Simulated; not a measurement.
## HfS2 (P-3m1): zone-centre modes under pressure

Wanted: Grüneisen parameters and pressure coefficients of the modes of HfS2 (P-3m1).

Calculated with an electronic-structure code; DFT PBE+D3(BJ), scalar-relativistic, plane waves, PAW; PAW set soft_1.

## Step 1: Set-up

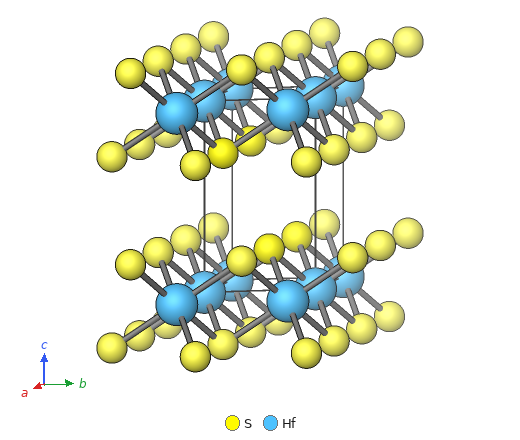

The cell as given, slightly off an axis (sulfur yellow, hafnium blue). 2×1×1 cells are drawn. Some periodic images of atoms are drawn too.

## Step 2: Relaxation

Harmonic phonons are second derivatives at a point where the forces vanish, and they are wanted at zero stress, so atoms and cell are relaxed first.

File input.yaml:

```yaml
crystal:
  lattice:
    - [3.63966418, 0.0, 0.0]
    - [-1.81983209, 3.1520416411, 0.0]
    - [0.0, 0.0, 6.05556247]
  atoms:
    - { symbol: S, position: [0.66666667, 0.33333333, 0.76395205] }
    - { symbol: S, position: [0.33333333, 0.66666667, 0.23604795] }
    - { symbol: Hf, position: [0.0, 0.0, 0.0] }
kpoints:
  mp_grid: { grid: [9, 9, 6] }
hamiltonian:
  xc: pbe
  dispersion: d3bj
  pseudopotentials: { kind: paw, paw: { folder: soft_1 } }
scf:
  occupations: { method: gaussian, width: 0.02 }
output:
  forces: true
  stress: true
  eigenvalues: true
relax:
  adjacent_minimum: "off"
  f_tol: 0.005
  max_steps: 80
  cell: { stress_tol: 0.05 }
```

On the command line:

```console
dft run input.yaml --threads 4 --pin off --max-ram 10240MiB --backend cpu --events-out ev --progress --plain --runs-dir out
```

Numbers of over 12 decimals in the logs are rounded to 6 here.

What it wrote:

```text
Engine: dft, aarch64-unknown-linux-gnu
Pseudopotentials: kind: paw
Pseudopotential: S, paw, valence charge 6, recommended cutoff 420 eV (normal), soft_1/S.paw
Pseudopotential: Hf, paw, valence charge 26, recommended cutoff 420 eV (normal), soft_1/Hf.paw
Functional definition: PBE
  parameter kappa = 0.804
  parameter beta = 0.066725
  exchange = pbe_x(kappa = kappa, mu = beta*pi^2/3)
  correlation = pbe_c(beta = beta)
Crystal: 3 atoms, lattice volume = 69.472 Å³
Basis set: ecut = 420 eV, 1317 PW (Γ), exchange–correlation on 50×50×90 points (8 copies of the dense FFT grid, shifted against one another)
Bands: 23, of which v1, the nominal top of the filled ones, is band 19 counted from 1 (18 counted from 0)
Symmetry: 12 space group operations
Space group: P-3m1 (ITA 164), of the structure as read, at distance tolerance 4.1e-5 Å
k-points: 62 of 486
Non-local potential: S, projectors of the file, l = 0: 2, l = 1: 2, l = 2: 1
Non-local potential: Hf, projectors of the file, l = 0: 3, l = 1: 2, l = 2: 2, l = 3: 3
PAW form: soft (Blöchl's): semilocal exchange-correlation on the pseudo side does not see the compensation charge
PAW one-centre angular grid: S, 110 points (default); XC on 64 Gauss nodes
PAW one-centre angular grid: Hf, 590 points (default); XC on 64 Gauss nodes
Initial density: superposition of atomic densities (chi_scale 0.1, normalization cell, long waves kept (reshape's long-wave potential 0.09 eV rms))
Initial wavefunctions: pseudopotential atomic-orbital guess
Functional: x = pbe(κ = 0.804, μ = 0.219515), c = pbe(β = 0.066725)
SCF iter   1: F=—  HF=-17533.436944 eV  |F-HF|=—  |Δ(HF+E_count)|=         —  Δρ=5.77e-2  dr2=6.59e0  ethr=3.10e-3  ⟨swp⟩=6.3  Hψ=6768  notcnv=0
preconditioner: auto → Resta (q_TF=auto, 2.467 Å⁻¹)  ε∞=4.9  [insulator: Δε(μ)=0.683 eV  Ē_g=12.367 eV  σ=0.020 eV  W_gap=1.00  n_scr=22 (ndim 8)  ℏωp=24.4 eV  f_vac=0.057  D(μ)=0.00/eV (n_scr^D=0)  ε∞_Penn≈4.9]
SCF iter   2: F=—  HF=-17532.162366 eV  |F-HF|=—  |Δ(HF+E_count)|=    1.27e0  Δρ=2.33e-2  dr2=6.24e-1  ethr=3.10e-3  ⟨swp⟩=3.2  Hψ=3437  notcnv=0
SCF iter   3: F=—  HF=-17531.998889 eV  |F-HF|=—  |Δ(HF+E_count)|=   1.63e-1  Δρ=1.14e-2  dr2=1.30e-1  ethr=1.64e-3  ⟨swp⟩=2.0  Hψ=2601  notcnv=0
SCF iter   4: F=—  HF=-17531.974366 eV  |F-HF|=—  |Δ(HF+E_count)|=   2.45e-2  Δρ=5.39e-3  dr2=2.11e-2  ethr=3.41e-4  ⟨swp⟩=2.7  Hψ=2904  notcnv=0
SCF iter   5: F=—  HF=-17531.976035 eV  |F-HF|=—  |Δ(HF+E_count)|=   1.67e-3  Δρ=1.81e-3  dr2=2.73e-3  ethr=5.56e-5  ⟨swp⟩=2.0  Hψ=2586  notcnv=0
SCF iter   6: F=—  HF=-17531.977729 eV  |F-HF|=—  |Δ(HF+E_count)|=   1.69e-3  Δρ=4.56e-4  dr2=1.97e-4  ethr=7.18e-6  ⟨swp⟩=2.0  Hψ=2603  notcnv=0
SCF iter   7: F=—  HF=-17531.978087 eV  |F-HF|=—  |Δ(HF+E_count)|=   3.58e-4  Δρ=1.19e-4  dr2=1.97e-5  ethr=5.18e-7  ⟨swp⟩=2.0  Hψ=2669  notcnv=0
SCF iter   8: F=—  HF=-17531.978123 eV  |F-HF|=—  |Δ(HF+E_count)|=   3.58e-5  Δρ=2.99e-5  dr2=6.97e-7  ethr=5.18e-8  ⟨swp⟩=2.1  Hψ=2367  notcnv=0
SCF iter   9: F=-17531.978125 eV  HF=-17531.978124 eV  |F-HF|=1.72e-7  |Δ(HF+E_count)|=   1.80e-6  Δρ=8.92e-6  dr2=7.57e-8  ethr=2.63e-10  ⟨swp⟩=8.5  Hψ=8146  notcnv=0
SCF 1 converged in 9 iterations: F = -17531.978125 eV  dr2 = 7.57e-8
  greatest PAW one-centre occupation: 0.999 electrons in one spin orbital (limit 2), on the Hf atom at site 2 (counted from 0), in its partial waves of l = 0
relax step   1: F+E_penalty+E_count = -17531.97812464 eV  Δ(F+E_penalty+E_count) = +0.000e0 eV  max|allowed force component| = 2.308e-1 eV/Å  Δτ_max = 0.0000 Å  P = -0.506 GPa  Ω = 69.472 Å³  (9 SCF iters, dr2 threshold 1.00e-7 eV, accepted)
Crystal: 3 atoms, lattice volume = 63.666 Å³
Basis set: ecut = 420 eV, 1237 PW (Γ), exchange–correlation on 50×50×90 points (8 copies of the dense FFT grid, shifted against one another)
Initial density: handed on by an earlier stage of this run
Initial wavefunctions: those handed on with the density
iter 1 solved again at ethr=5.22e-4 eV; its pass at ethr=3.10e-3 eV (dr2=1.98e-1 eV) is discarded
SCF iter   1: F=—  HF=-17532.015046 eV  |F-HF|=—  |Δ(HF+E_count)|=         —  Δρ=9.49e-3  dr2=2.04e-1  ethr=5.22e-4  ⟨swp⟩=1.1  Hψ=8814  notcnv=0
preconditioner: auto → Resta (q_TF=auto, 2.503 Å⁻¹)  ε∞=5.7  [insulator: Δε(μ)=0.576 eV  Ē_g=11.785 eV  σ=0.020 eV  W_gap=1.00  n_scr=22 (ndim 8)  ℏωp=25.5 eV  f_vac=0.026  D(μ)=0.00/eV (n_scr^D=0)  ε∞_Penn≈5.7]
SCF iter   2: F=—  HF=-17531.976030 eV  |F-HF|=—  |Δ(HF+E_count)|=   3.90e-2  Δρ=4.32e-3  dr2=2.34e-2  ethr=5.22e-4  ⟨swp⟩=2.7  Hψ=2080  notcnv=0
SCF iter   3: F=—  HF=-17531.970789 eV  |F-HF|=—  |Δ(HF+E_count)|=   5.24e-3  Δρ=1.75e-3  dr2=4.18e-3  ethr=6.17e-5  ⟨swp⟩=2.1  Hψ=2569  notcnv=0
SCF iter   4: F=—  HF=-17531.970129 eV  |F-HF|=—  |Δ(HF+E_count)|=   6.60e-4  Δρ=1.06e-3  dr2=8.77e-4  ethr=1.10e-5  ⟨swp⟩=2.0  Hψ=2829  notcnv=0
SCF iter   5: F=—  HF=-17531.969996 eV  |F-HF|=—  |Δ(HF+E_count)|=   1.33e-4  Δρ=4.17e-4  dr2=1.28e-4  ethr=2.31e-6  ⟨swp⟩=2.0  Hψ=2341  notcnv=0
SCF iter   6: F=—  HF=-17531.970098 eV  |F-HF|=—  |Δ(HF+E_count)|=   1.02e-4  Δρ=1.09e-4  dr2=7.27e-6  ethr=3.37e-7  ⟨swp⟩=2.0  Hψ=2194  notcnv=0
SCF iter   7: F=—  HF=-17531.970108 eV  |F-HF|=—  |Δ(HF+E_count)|=   1.08e-5  Δρ=1.84e-5  dr2=3.11e-7  ethr=1.91e-8  ⟨swp⟩=2.0  Hψ=2529  notcnv=0
SCF iter   8: F=-17531.970109 eV  HF=-17531.970109 eV  |F-HF|=4.32e-8  |Δ(HF+E_count)|=   5.69e-7  Δρ=5.88e-6  dr2=3.31e-8  ethr=7.89e-10  ⟨swp⟩=6.7  Hψ=7178  notcnv=0
SCF 2 converged in 8 iterations: F = -17531.970109 eV  dr2 = 3.31e-8
relax step   2: F+E_penalty+E_count = -17531.97010902 eV  Δ(F+E_penalty+E_count) = +8.016e-3 eV  max|allowed force component| = 4.973e-1 eV/Å  Δτ_max = 0.1477 Å  P = -0.525 GPa  Ω = 63.666 Å³  energy of the carried Pulay correction = +1.219e-3 eV  (8 SCF iters, dr2 threshold 3.00e-7 eV, rejected (line search))
Crystal: 3 atoms, lattice volume = 67.248 Å³
Basis set: ecut = 420 eV, 1303 PW (Γ), exchange–correlation on 50×50×90 points (8 copies of the dense FFT grid, shifted against one another)
iter 1 solved again at ethr=1.98e-4 eV; its pass at ethr=3.10e-3 eV (dr2=7.51e-2 eV) is discarded
SCF iter   1: F=—  HF=-17532.017685 eV  |F-HF|=—  |Δ(HF+E_count)|=         —  Δρ=5.83e-3  dr2=7.95e-2  ethr=1.98e-4  ⟨swp⟩=1.6  Hψ=8899  notcnv=0
preconditioner: auto → Resta (q_TF=auto, 2.481 Å⁻¹)  ε∞=5.5  [insulator: Δε(μ)=1.135 eV  Ē_g=11.723 eV  σ=0.020 eV  W_gap=1.00  n_scr=22 (ndim 8)  ℏωp=24.8 eV  f_vac=0.090  D(μ)=0.00/eV (n_scr^D=0)  ε∞_Penn≈5.5]
SCF iter   2: F=—  HF=-17532.001788 eV  |F-HF|=—  |Δ(HF+E_count)|=   1.59e-2  Δρ=2.82e-3  dr2=1.19e-2  ethr=1.98e-4  ⟨swp⟩=2.5  Hψ=2048  notcnv=0
[...]
SCF iter   8: F=—  HF=-17531.999018 eV  |F-HF|=—  |Δ(HF+E_count)|=   3.24e-7  Δρ=3.83e-6  dr2=1.53e-8  ethr=3.68e-10  ⟨swp⟩=2.3  Hψ=2553  notcnv=0
SCF iter   9: F=—  HF=-17531.999018 eV  |F-HF|=—  |Δ(HF+E_count)|=   3.74e-8  Δρ=1.14e-6  dr2=1.42e-9  ethr=4.02e-11  ⟨swp⟩=2.0  Hψ=2502  notcnv=0
SCF iter  10: F=—  HF=-17531.999018 eV  |F-HF|=—  |Δ(HF+E_count)|=   3.82e-9  Δρ=3.05e-7  dr2=9.34e-11  ethr=3.73e-12  ⟨swp⟩=2.4  Hψ=2480  notcnv=0
SCF iter  11: F=-17531.999018 eV  HF=-17531.999018 eV  |F-HF|=7.28e-12  |Δ(HF+E_count)|=  2.11e-10  Δρ=5.62e-8  dr2=3.42e-12  ethr=1.00e-12  ⟨swp⟩=7.5  Hψ=7803  notcnv=0
the search or the solves at the SCF's close seem to have found levels that the self-consistency loop had missed (the run counts 1). By its estimate they hold under 1e-12 electrons; where the run keeps them, the occupations were computed again with them
SCF 3 converged in 11 iterations: F = -17531.999018 eV  dr2 = 3.42e-12
relax step   3: F+E_penalty+E_count = -17531.99901768 eV  Δ(F+E_penalty+E_count) = -2.089e-2 eV  max|allowed force component| = 3.848e-2 eV/Å  Δτ_max = 0.0520 Å  P = -0.484 GPa  Ω = 67.248 Å³  energy of the carried Pulay correction = +4.548e-4 eV  (11 SCF iters, accepted)
[...]
relax step   4: F+E_penalty+E_count = -17532.00677738 eV  Δ(F+E_penalty+E_count) = -7.760e-3 eV  max|allowed force component| = 2.301e-2 eV/Å  Δτ_max = 0.0441 Å  P = -0.040 GPa  Ω = 65.146 Å³  energy of the carried Pulay correction = +8.986e-4 eV  (7 SCF iters, dr2 threshold 3.00e-7 eV, accepted)
[...]
relax step   5: F+E_penalty+E_count = -17532.00715063 eV  Δ(F+E_penalty+E_count) = -3.733e-4 eV  max|allowed force component| = 4.462e-3 eV/Å  Δτ_max = 0.0017 Å  P = -0.080 GPa  Ω = 65.076 Å³  energy of the carried Pulay correction = +9.135e-4 eV  (5 SCF iters, dr2 threshold 2.98e-7 eV, accepted)
[...]
relax step   6: F+E_penalty+E_count = -17532.00714510 eV  Δ(F+E_penalty+E_count) = +5.530e-6 eV  max|allowed force component| = 2.363e-2 eV/Å  Δτ_max = 0.0001 Å  P = +0.159 GPa  Ω = 64.927 Å³  energy of the carried Pulay correction = +9.456e-4 eV  (6 SCF iters, dr2 threshold 1.94e-8 eV, rejected (line search))
[...]
relax step   7: F+E_penalty+E_count = -17532.00718245 eV  Δ(F+E_penalty+E_count) = -3.182e-5 eV  max|allowed force component| = 4.888e-4 eV/Å  Δτ_max = 0.0007 Å  P = -0.010 GPa  Ω = 65.006 Å³  energy of the carried Pulay correction = +9.285e-4 eV  (8 SCF iters, accepted)
Basis set: ecut = 420 eV, 1243 PW (Γ), exchange–correlation on 50×50×80 points (8 copies of the dense FFT grid, shifted against one another)
Initial wavefunctions: pseudopotential atomic-orbital guess (no wavefunctions were taken with the density)
iter 1 solved again at ethr=1.01e-6 eV; its pass at ethr=3.10e-3 eV (dr2=3.83e-4 eV) is discarded
SCF iter   1: F=—  HF=-17532.006423 eV  |F-HF|=—  |Δ(HF+E_count)|=         —  Δρ=5.43e-5  dr2=2.89e-7  ethr=1.01e-6  ⟨swp⟩=3.5  Hψ=10894  notcnv=0
eigensolver tolerance schedule: the retry pair's looser diagonalisation over-reported the residual by 1322.27 of it (diagonalisation noise at 0.75 of the residual, at the tolerance the schedule requests for it); recorded, not acted on — ethr = c·dr2/N_el stays at c = 1.0e-1
preconditioner: auto → Resta (q_TF=auto, 2.495 Å⁻¹)  ε∞=5.6  [insulator: Δε(μ)=0.887 eV  Ē_g=11.758 eV  σ=0.020 eV  W_gap=1.00  n_scr=22 (ndim 8)  ℏωp=25.2 eV  f_vac=0.046  D(μ)=0.00/eV (n_scr^D=0)  ε∞_Penn≈5.6]
SCF iter   2: F=—  HF=-17532.006475 eV  |F-HF|=—  |Δ(HF+E_count)|=   5.12e-5  Δρ=4.37e-5  dr2=6.58e-7  ethr=7.61e-10  ⟨swp⟩=3.2  Hψ=3617  notcnv=0
SCF iter   3: F=—  HF=-17532.006475 eV  |F-HF|=—  |Δ(HF+E_count)|=   1.78e-8  Δρ=2.12e-5  dr2=9.07e-8  ethr=7.61e-10  ⟨swp⟩=2.0  Hψ=2557  notcnv=0
SCF iter   4: F=—  HF=-17532.006475 eV  |F-HF|=—  |Δ(HF+E_count)|=   8.77e-8  Δρ=6.42e-6  dr2=1.22e-8  ethr=2.39e-10  ⟨swp⟩=2.0  Hψ=2268  notcnv=0
SCF iter   5: F=—  HF=-17532.006475 eV  |F-HF|=—  |Δ(HF+E_count)|=   8.79e-9  Δρ=1.22e-6  dr2=3.14e-10  ethr=3.20e-11  ⟨swp⟩=2.0  Hψ=2478  notcnv=0
SCF iter   6: F=—  HF=-17532.006475 eV  |F-HF|=—  |Δ(HF+E_count)|=  7.13e-10  Δρ=3.92e-7  dr2=6.32e-11  ethr=1.00e-12  ⟨swp⟩=2.2  Hψ=2620  notcnv=0
SCF iter   7: F=-17532.006475 eV  HF=-17532.006475 eV  |F-HF|=7.28e-12  |Δ(HF+E_count)|=  1.46e-11  Δρ=1.06e-7  dr2=6.86e-12  ethr=1.00e-12  ⟨swp⟩=7.0  Hψ=7471  notcnv=0
SCF 8 converged in 7 iterations: F = -17532.006475 eV  dr2 = 6.86e-12
relax step   8: F+E_penalty+E_count = -17532.00647466 eV  Δ(F+E_penalty+E_count) = +7.078e-4 eV  max|allowed force component| = 9.804e-4 eV/Å  Δτ_max = 0.0000 Å  P = -0.018 GPa  Ω = 65.006 Å³  stress off target by 2.17e-2 GPa  SCF on the basis re-selected at this cell (its energy is not comparable with the rows above)  (7 SCF iters)
basis re-selected at this cell: Δ(F+E_penalty+E_count) = +7.078e-4 eV, ΔP = -0.008 GPa vs the last step (what re-selecting the basis moved, of the pressure what is left beyond the Pulay correction that the steps carried, after the strain that the cell walked since its last selection, with what the two solves' SCF thresholds leave and, on support functions, any second-order correction that the steps lacked; it is no measure of the basis error at this ecutwfc). The dense FFT grid was sized anew with the basis: this SCF ran on 25×25×40 points, the steps before it on 25×25×45, so part of this shift can come from that change (see relax.cell in the input reference). [rest of the remark cut]
SCF converged after 7 iterations
Free energy (F): -17532.006475 eV
Harris-Foulkes:  -17532.006475 eV  (|F-HF|=7.28e-12)
Internal energy: -17532.006475 eV  (E = F + TS)
E sigma→0 (E₀):  -17532.006475 eV
Fermi energy:    9.491177 eV
--- Per-component energies (eV) ---
  E_band       = -214.016158
  E_kinetic    = 617.047717
  E_local      = -9293.446721  (includes V_loc(G=0)·N_el)
  E_nonlocal   = 130.110112
  E_hartree    = 4415.686831
  E_xc         = -444.268881
  E_vxc        = -420.077336  (∫ρ·V_xc dr)
  E_paw        = -8914.901037  (= ΣΔE_a)
  E_vpaw       = -79.023688  (= ΣTr[D̂ρ^β])
  E_aug_tail   = 0.000080  (compensation charges beyond the density's cutoff)
  E_ewald      = -4041.212960
  E_disp       = -1.021616  (pairwise vdW)
  E_smearing   = -0.000000  (= −TS)
  E_closure    = 0.000000  (closes the sum)
  Σ components = -17532.006475   (vs F -17532.006475, Δ=0.00e0)
--- Forces (eV/Å), atoms counted from 1 ---
  atom   1  S      0.00000000    -0.00000000    -0.00098043
  atom   2  S     -0.00000000     0.00000000     0.00098043
  atom   3  Hf     0.00000000     0.00000000     0.00000000
  max |Σ_I F_I| component: 9.25e-18 eV/Å
--- Stress (GPa, compression-positive) ---
       -0.015812       0.000000       0.000000
        0.000000      -0.015812      -0.000000
        0.000000      -0.000000      -0.021719
  P = ⅓ Tr σ = -0.0178 GPa (-0.178 kbar)
--- Band table (eV; the first three rows and the last of 62) ---
  k-point 0: bands = [... 15 lower, 6.1431, 8.8734, 8.8734, 9.0483, 10.9012, 10.9012, 11.4545, 14.2106]
  k-point 1: bands = [... 15 lower, 6.1564, 8.5455, 8.8278, 8.8278, 10.8873, 10.8873, 11.5921, 14.3353]
  k-point 2: bands = [... 15 lower, 6.1839, 7.5685, 8.7386, 8.7386, 10.8591, 10.8591, 11.7255, 14.6052]
  k-point 61: bands = [... 15 lower, 5.1992, 6.5851, 7.0874, 7.0874, 11.7548, 12.2028, 12.2028, 15.2754]
--- Relaxed structure (7 steps of the walk, 5 accepted, 1 SCFs on fresh bases) ---
  F+E_penalty+E_count = -17532.00647466 eV   max|allowed force component| = 9.804e-4 eV/Å   (the final SCF, on the basis selected at the relaxed cell)
  cell:  # Å, volume = 65.0064 Å³
    - [3.606457, 0, -1.5109178163226903e-17]
    - [-1.803228, 3.123283, 7.554589081613451e-18]
    - [-2.5138190699267334e-17, 0, 5.771175]
  atoms:
    - { symbol: S, position: [0.666667, 0.333333, 0.747681] }
    - { symbol: S, position: [0.333333, 0.666667, 0.252319] }
    - { symbol: Hf, position: [0, 0, 0] }
```

Elapsed: 15 s, on 4 threads of Arm Neoverse V1, shared host; peak memory 0.43 GiB.

Step by step:

| step | energy less that of the first step (eV) | largest force component (eV/Å) | pressure (GPa) | volume (Å³) |
| --- | --- | --- | --- | --- |
| 1 | 0.0000 | 0.2308 | -0.51 | 69.47 |
| 2 | 0.0080 | 0.4973 | -0.52 | 63.67 |
| 3 | -0.0209 | 0.0385 | -0.48 | 67.25 |
| 4 | -0.0287 | 0.0230 | -0.04 | 65.15 |
| 5 | -0.0290 | 0.0045 | -0.08 | 65.08 |
| 6 | -0.0290 | 0.0236 | 0.16 | 64.93 |
| 7 | -0.0291 | 0.0005 | -0.01 | 65.01 |
| 8* | -0.0283 | 0.0010 | -0.02 | 65.01 |

Relaxation steps marked * repeat the geometry before them on a plane-wave basis chosen anew for their cell, so energy and pressure can jump there. Relaxation steps 2, 6 were tried and not accepted.

Forces are held to the 12 operations that the run works with; a distortion that breaks them can't arise in this run.

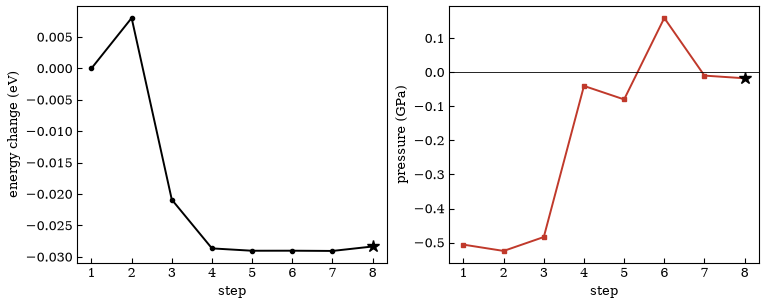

Energy and pressure along the relaxation. Stars mark steps on a basis chosen anew.

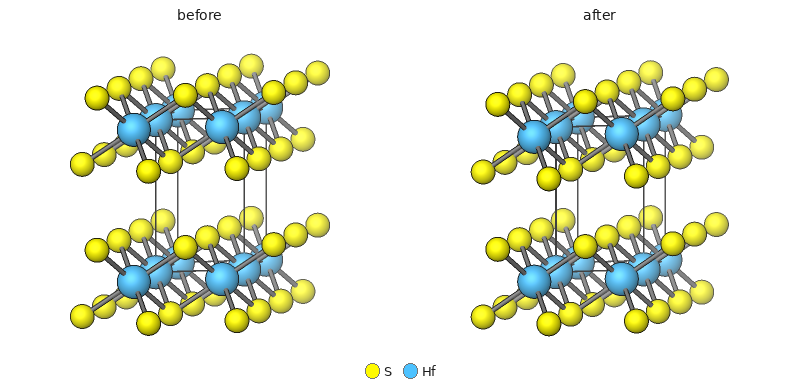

Before and after, at one scale.

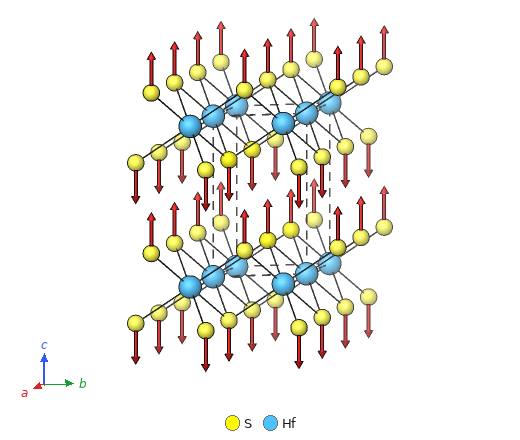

Displacements in the relaxation, exaggerated, measured against the changing cell; the longest in the cell stands for 0.09 Å. 2×1×1 cells are drawn. Some periodic images of atoms are drawn too.

| conventional cell, symmetrised | before | after | change |
| --- | --- | --- | --- |
| a (Å) | 3.640 | 3.606 | -0.9 % |
| b (Å) | 3.640 | 3.606 | -0.9 % |
| c (Å) | 6.056 | 5.771 | -4.7 % |
| volume (Å³/atom) | 23.16 | 21.67 | -6.4 % |

The atoms that moved most (Å, as changes of fractional coordinates times the final cell):

| atom | dx | dy | dz | length |
| --- | --- | --- | --- | --- |
| S1 | 0.000 | 0.000 | -0.094 | 0.094 |
| S2 | 0.000 | 0.000 | 0.094 | 0.094 |

Final coordinates:

```xyz
3
Lattice="3.6065 0.0000 0.0000 -1.8032 3.1233 0.0000 0.0000 0.0000 5.7712" Properties=species:S:1:pos:R:3 pbc="T T T"
S     1.8032    1.0411    4.3150
S     0.0000    2.0822    1.4562
Hf    0.0000    0.0000    0.0000
```

Numbers from this step:

```yaml
pressure: -0.01778 GPa
gap_on_the_k_mesh: 0.8865 eV
volume_per_atom: 21.67 Å³
```

In this step the volume went from 23.16 to 21.67 Å³/atom.

## Step 3: Tight relaxation

Phonons need small forces and stress, so the relaxation is finished with tight tolerances on 9×9×6 k points.

input.yaml, the sections that differ from step 2:

```yaml
crystal:
  lattice:
    - [3.6064567005, 0.0, 0.0]
    - [-1.8032283502, 3.1232831203, 0.0]
    - [0.0, 0.0, 5.7711750248]
  atoms:
    - { symbol: S, position: [0.6666666667, 0.3333333333, 0.7476813272] }
    - { symbol: S, position: [0.3333333333, 0.6666666667, 0.2523186728] }
    - { symbol: Hf, position: [0.0, 0.0, 0.0] }
scf:
  occupations: { method: fixed }
relax:
  adjacent_minimum: "off"
  f_tol: 0.001
  max_steps: 60
  cell: { stress_tol: 0.01 }
# kpoints, hamiltonian, output: as in step 2
```

What it wrote:

```text
[...]
Crystal: 3 atoms, lattice volume = 65.006 Å³
Basis set: ecut = 420 eV, 1243 PW (Γ), exchange–correlation on 50×50×80 points (8 copies of the dense FFT grid, shifted against one another)
Bands: 23, of which v1, the nominal top of the filled ones, is band 19 counted from 1 (18 counted from 0)
Symmetry: 12 space group operations
[...]
k-points: 62 of 486
[...]
--- Relaxed structure (3 steps of the walk, 3 accepted, 1 SCFs on fresh bases) ---
[...]
cell:  # Å, volume = 64.9549 Å³
    - [3.606043, -2.886413297295825e-11, 0]
    - [-1.803021, 3.122924, 0]
    - [0, 0, 5.767927]
  atoms:
    - { symbol: S, position: [0.666667, 0.333333, 0.747524] }
    - { symbol: S, position: [0.333333, 0.666667, 0.252476] }
    - { symbol: Hf, position: [0, 0, 0.0] }
[key lines of the parts left out:]
SCF converged after 9 iterations
Free energy (F): -17532.006476 eV
Fermi energy:    9.063648 eV
P = ⅓ Tr σ = 0.0056 GPa (0.056 kbar)
```

Wall time 6.6 s (4 threads); peak memory 0.41 GiB; 24 s of CPU time.

Little changed from the start: no atom moved by 0.005 Å and no cell edge by 0.1 %.

Numbers from this step:

```yaml
pressure: 0.005561 GPa
gap_on_the_k_mesh: 0.8824 eV
volume_per_atom: 21.65 Å³
```

The largest force component left is 0.69 meV/Å and the pressure is 0.006 GPa, within the tolerances set. The cell now holds 21.65 Å³/atom.

(Continued in part 2 of 3.)

[Logs are printed without paths, hosts, clocks, repeated set-up lines and the standing remarks that a program may print on its own settings, such as how far it seeks lower states.]

[Hosts, paths, dates, database ids (printed as entryN), source tags and the programs' standing remarks are cut or masked in the printed files.]
